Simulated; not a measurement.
## Single-point calculation, with input and output: NaLi₃

- system: NaLi₃ (I4/mmm, 4 atoms in the cell)
- method: DFT PBEsol, scalar-relativistic, plane waves, PAW, no spin polarisation

The structure derives from a Materials Project entry.

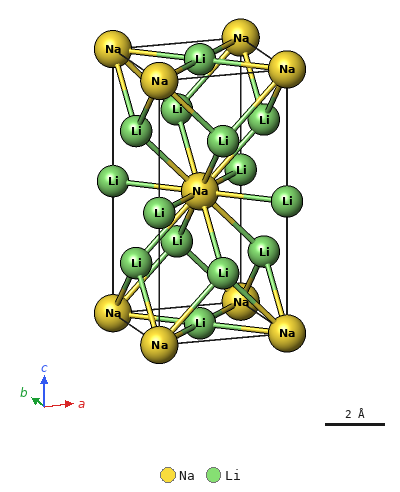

**Figure 1.** The structure (ball-and-stick view of the cell 2 times as large as that of the calculation, set on its symmetry axes, seen slightly off an axis).

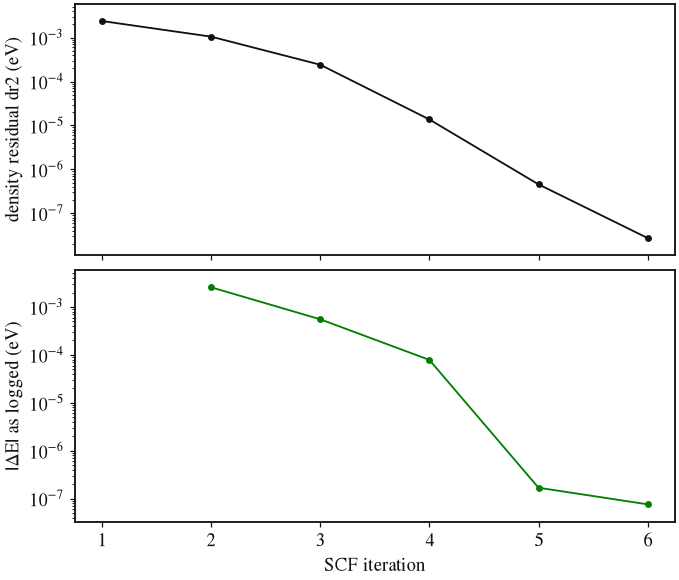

**Figure 2.** Convergence of the self-consistent field: density residual dr2 and size of the energy change against the SCF iteration. The residual falls at every step.

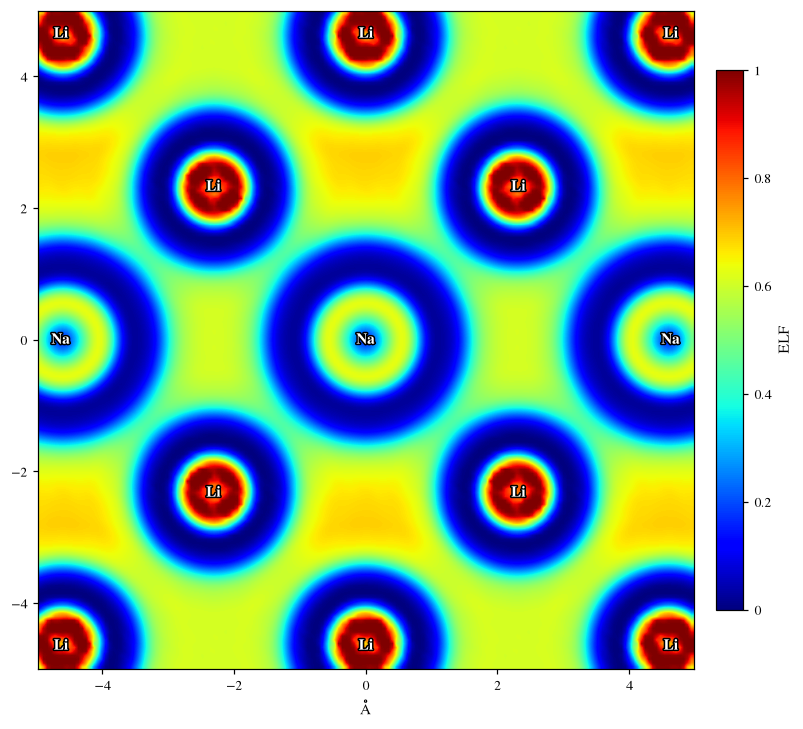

**Figure 3.** Electron localisation function on the (010) plane of the conventional cell. 5. The strong features right at Na and Li lie inside the PAW spheres (semicore, d or f shells) and say nothing about bonding. In a PAW calculation such maps are meaningful between the atoms, not at the nuclei.

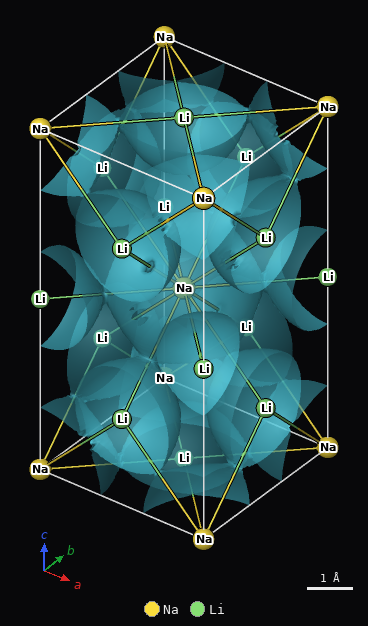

**Figure 4.** Isosurface of the electron localisation function at 0.45 (cyan), seen at an oblique angle. Only the valence region is drawn (cores and ρ < 0.01 e/Å³ removed). Sticks mark near contacts. The outline is the cell set on symmetry axes. Values along the shortest contacts: Na–Li (3.28 Å): the ELF is about 0.35 at the midpoint, as expected for metallic bonding.

The input that produced these results follows, with the program's output.

**Input**
```yaml
crystal:
  lattice:
    - [4.63166524, 0.0, 0.0]
    - [0.0, 4.63166524, 0.0]
    - [-2.31583262, -2.31583262, 4.6481579]
  atoms:
    - { symbol: Na, position: [0.0, 0.0, 0.0] }
    - { symbol: Li, position: [0.25, 0.75, 0.5] }
    - { symbol: Li, position: [0.75, 0.25, 0.5] }
    - { symbol: Li, position: [0.5, 0.5, 0.0] }
basis:
  ecutwfc: 420
  fft_grid_basis: typed
kpoints:
  mp_grid: { grid: [8, 8, 8] }
hamiltonian:
  xc: pbesol
  pseudopotentials: { kind: paw }
scf:
  occupations: { method: gaussian, width: 0.05 }
output:
  forces: true
  stress: true
  eigenvalues: true
  bader: true
  write_density: true
  volumetric_format: npy
  elf: true
```

Launch command:
```bash
dft run input.yaml --threads 1 --pin off --max-ram 2560MiB --backend cpu --events-out ev --progress --plain --runs-dir out
```

**Log**
```
Engine: dft, aarch64-unknown-linux-gnu
Pseudopotentials: kind: paw
Pseudopotential: Na, paw, valence charge 9, recommended cutoff 420 eV (normal), Na.paw
Pseudopotential: Li, paw, valence charge 3, recommended cutoff 420 eV (normal), Li.paw
Functional definition: PBEsol
  exchange = pbesol_x
  correlation = pbesol_c
Crystal: 4 atoms, lattice volume = 99.714 Å³
Basis set: ecut = 420 eV, 1975 PW (Γ), exchange–correlation on 64×64×80 points (8 copies of the dense FFT grid, shifted against one another)
Bands: 13, of which v1, the nominal top of the filled ones, is band 9 counted from 1 (8 counted from 0)
Symmetry: 16 space group operations
Space group: I4/mmm (ITA 139), of the structure as read, at distance tolerance 4.6e-5 Å
k-points: 59 of 512
Non-local potential: Na, projectors of the file, l = 0: 3, l = 1: 2, l = 2: 1
Non-local potential: Li, projectors of the file, l = 0: 3, l = 1: 2, l = 2: 1
PAW form: soft (Blöchl's): semilocal exchange-correlation on the pseudo side does not see the compensation charge
PAW frozen core: Na, regenerated for the run's functional, and the local potential with it (the file was generated under x = pbe(κ = 0.804, μ = 0.2195149727645171), c = pbe(β = 0.06672455060314922))
PAW one-centre angular grid: Na, 110 points (default); XC on 64 Gauss nodes
PAW one-centre angular grid: Li, 110 points (default); XC on 64 Gauss nodes
Initial density: superposition of atomic densities (neutral atoms: chi_scale 0, normalization atom), corrected by the library's trained network
Initial wavefunctions: pseudopotential atomic-orbital guess
Functional: x = pbesol(κ = 0.804, μ = 0.12345679012345678), c = pbesol(β = 0.046)
SCF iter   1: F=—  HF=-2084.699462 eV  |F-HF|=—  |Δ(HF+E_count)|=         —  Δρ=1.72e-3  dr2=2.38e-3  ethr=1.77e-3  ⟨swp⟩=4.3  Hψ=3664  notcnv=0
preconditioner: auto → Kerker (q_TF=auto, 2.051 Å⁻¹)  [metal: Δε(μ)=0.033 eV  Ē_g=3.637 eV  σ=0.050 eV  W_gap=0.36  n_scr=14 (ndim 8)  ℏωp=7.4 eV  f_vac=0.000  D(μ)=1.26/eV (n_scr^D=2)]
SCF iter   2: F=—  HF=-2084.696892 eV  |F-HF|=—  |Δ(HF+E_count)|=   2.57e-3  Δρ=8.27e-4  dr2=1.05e-3  ethr=1.32e-5  ⟨swp⟩=2.6  Hψ=1791  notcnv=0
SCF iter   3: F=—  HF=-2084.696339 eV  |F-HF|=—  |Δ(HF+E_count)|=   5.53e-4  Δρ=2.74e-4  dr2=2.41e-4  ethr=5.85e-6  ⟨swp⟩=2.2  Hψ=977  notcnv=0
SCF iter   4: F=—  HF=-2084.696260 eV  |F-HF|=—  |Δ(HF+E_count)|=   7.85e-5  Δρ=6.74e-5  dr2=1.37e-5  ethr=1.34e-6  ⟨swp⟩=1.9  Hψ=852  notcnv=0
SCF iter   5: F=—  HF=-2084.696260 eV  |F-HF|=—  |Δ(HF+E_count)|=   1.69e-7  Δρ=2.30e-5  dr2=4.57e-7  ethr=7.63e-8  ⟨swp⟩=2.0  Hψ=1049  notcnv=0
SCF iter   6: F=-2084.696261 eV  HF=-2084.696261 eV  |F-HF|=2.93e-8  |Δ(HF+E_count)|=   7.61e-8  Δρ=6.68e-6  dr2=2.74e-8  ethr=5.56e-10  ⟨swp⟩=5.5  Hψ=3387  notcnv=0
SCF 1 converged in 6 iterations: F = -2084.696261 eV  dr2 = 2.74e-8
  greatest PAW one-centre occupation: 0.999 electrons in one spin orbital (limit 2), on the Li atom at site 3 (counted from 0), in its partial waves of l = 0
SCF converged after 6 iterations
Free energy (F): -2084.696261 eV
Harris-Foulkes:  -2084.696261 eV  (|F-HF|=2.93e-8)
Internal energy: -2084.694694 eV  (E = F + TS)
E sigma→0 (E₀):  -2084.695477 eV
Entropy (-TS):   -0.001567 eV (-0.392 meV/atom)
Fermi energy:    1.276991 eV
--- Per-component energies (eV) ---
  E_band       = -511.002304
  E_kinetic    = 182.835981
  E_local      = -1914.258270  (includes V_loc(G=0)·N_el)
  E_nonlocal   = 16.299568
  E_hartree    = 682.265049
  E_xc         = -66.978641
  E_vxc        = -86.631112  (∫ρ·V_xc dr)
  E_paw        = -312.146355  (= ΣΔE_a)
  E_vpaw       = -73.772210  (= ΣTr[D̂ρ^β])
  E_aug_tail   = 0.000059  (compensation charges beyond the density's cutoff)
  E_ewald      = -672.766779
  E_core_change = 0.054694  (= ΣΔE_core)
  E_smearing   = -0.001567  (= −TS)
  E_closure    = -0.000000  (closes the sum)
  Σ components = -2084.696261   (vs F -2084.696261, Δ=0.00e0)
--- Forces (eV/Å), atoms counted from 1 ---
  atom   1  Na     0.00000000     0.00000000     0.00000000
  atom   2  Li     0.00000000     0.00000000     0.00000000
  atom   3  Li     0.00000000     0.00000000    -0.00000000
  atom   4  Li     0.00000000     0.00000000     0.00000000
  max |Σ_I F_I| component: 2.60e-18 eV/Å
--- Stress (GPa, compression-positive) ---
       -0.335577       0.000000       0.000000
        0.000000      -0.335577       0.000000
        0.000000       0.000000      -0.238634
  P = ⅓ Tr σ = -0.3033 GPa (-3.033 kbar)
--- Band table (eV; the first three rows and the last of 59) ---
  k-point 0: bands = ["-50.9050", "-45.1308", "-45.1241", "-45.1175", "-22.9978", "-22.9978", "-22.9940", "-2.2490", "2.7236", "4.0949", "4.0949", "4.7426", "4.8174"]
  k-point 1: bands = ["-50.9050", "-45.1306", "-45.1241", "-45.1176", "-22.9978", "-22.9978", "-22.9941", "-2.1570", "2.0635", "3.6645", "3.6645", "4.7569", "5.4408"]
  k-point 2: bands = ["-50.9050", "-45.1302", "-45.1241", "-45.1180", "-22.9978", "-22.9978", "-22.9942", "-1.8816", "1.0110", "3.1888", "3.1888", "4.7913", "5.3323"]
  k-point 58: bands = ["-50.9050", "-45.1268", "-45.1268", "-45.1186", "-22.9996", "-22.9996", "-22.9939", "0.8152", "0.8808", "1.0822", "1.0822", "4.2918", "4.2918"]
--- Bader charges: 4 sites ---
  site symbol  charge [e]  shift [e] shared [e]
     0     Na      0.5089     0.0000     0.2627
     1     Li      0.7789     0.0008    -0.0747
     2     Li      0.7789     0.0008    -0.0747
     3     Li      0.7735     0.0009    -0.1134
  maxima off the nuclei: 8, with 2.8402 electrons
  on the straight line to a nucleus their density falls by 1.4e-2 of itself; PAW files or a low cutoff
  can make one that falls by little (a run on other files and one at a higher cutoff tell): if they did, read the shared
  charge, to which what the maxima have on the atom's side is counted
  estimated error of the sums over rays = 7.2e-4 e
```

**Summary**

```csv
quantity,value
outcome,converged
space group (tolerance 0.01 Å),I4/mmm (139)
electrons treated,18
free energy,−2084.6963 eV
Fermi energy,1.277 eV
gap on the k-point mesh,none (metallic)
pressure,−0.30 GPa
largest force (length of the vector),under 0.001 eV/Å
hardware,"1 thread of Arm Neoverse N1, 98 GiB of memory available, shared host"
wall time,7 min
peak memory,0.36 GiB
```
